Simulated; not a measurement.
# Simulated emission lines of Pb₂Bi₂Te₂S₃

Pb₂Bi₂Te₂S₃, trigonal, space group P3̄m1 (No. 164); a = 4.258 Å and c = 16.943 Å. Computed with PBEsol (a plane-wave cutoff of 420 eV and 6 × 6 × 2 k-points); the density of states was taken on 12 × 12 × 4 k-points. Each emission line was made from the density of states around the emitting atom, broadened by 0.2 eV (Gaussian, full width) and by the core hole's lifetime, without transition matrix elements; energies count from the valence-band top, not from the core level.

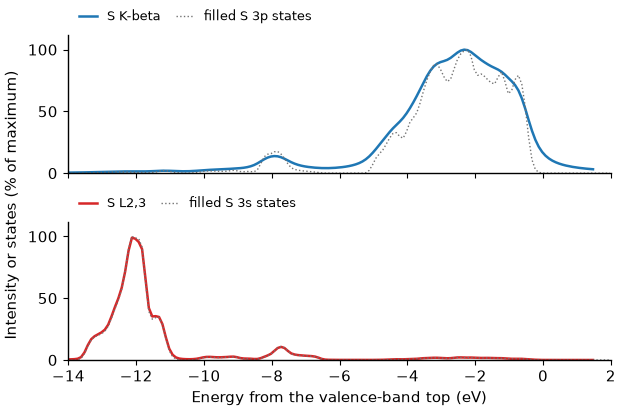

Maxima of at least 15 % of a line's height: S K-beta at −2.3 eV; S L2,3 at −12.1 eV (100 %) and −11.4 eV (36 %). Each line shows only some of the states around its own atom: S K-beta the p states of S; S L2,3 the s and d states of S (this run's projection holds S 3s alone).

Spin–orbit coupling is left out. It splits the 6p states of Bi and Pb by over 1 eV, so the real states there look different.

Cost of the run (SCF, bands and DOS, PBEsol, Bi2Te2Pb2S3, 9 atoms, k-mesh 6×6×2, cutoff 420 eV, dense mesh 12×12×4): 51 s of wall time on 4 threads of Arm Neoverse V1, shared host.
